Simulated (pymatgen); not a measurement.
# MnGa₄: X-ray and neutron lines compared

MnGa₄ (space group Im3̄m, No. 229); a = 5.544 Å (computed by DFT). The two patterns below are simulations from the same structure, for Mo Kα radiation (0.7107 Å) and neutrons of 1.622 Å (without magnetic scattering). The axis Q = 4π sin θ/λ doesn’t depend on the wavelength, so lines of the same planes stand at the same place.

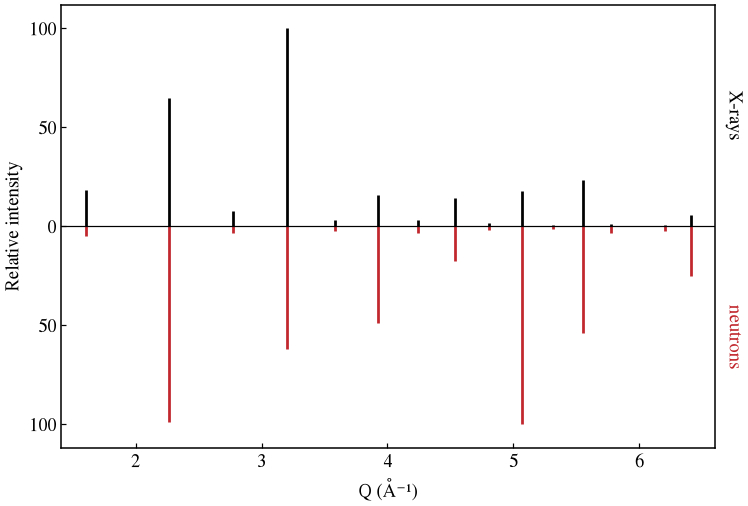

In the range that both cover, (220) (d = 1.960 Å) is the strongest line with X-rays and (420) (d = 1.240 Å) with neutrons. (420) goes from 18 % with X-rays to 100 % with neutrons. (220) goes from 100 % with X-rays to 62 % with neutrons. X-rays scatter from electrons, so Ga with 31 of them outweighs Mn with 25, and the atoms' scattering falls off towards high Q. Neutrons scatter from nuclei, without such a fall-off, and with scattering lengths that have nothing to do with the number of electrons: 7.3 fm for Ga and −3.7 fm for Mn. The negative sign of Mn means a phase opposite to that of the other nuclei. The X-ray pattern was computed with B factors of 1.3 to 1.5 Å², the neutron pattern with the atoms at rest. Both patterns are scaled to their strongest line in the range shown; lines under about 0.5 % are missing.

Measured cost of the runs behind these results (pymatgen, MnGa4), all on 1 thread of Arm Neoverse V1, shared host:

| run | wall time |
| --- | --- |
| X-ray powder pattern | 1.5 s |
| neutron powder pattern | 1.6 s |
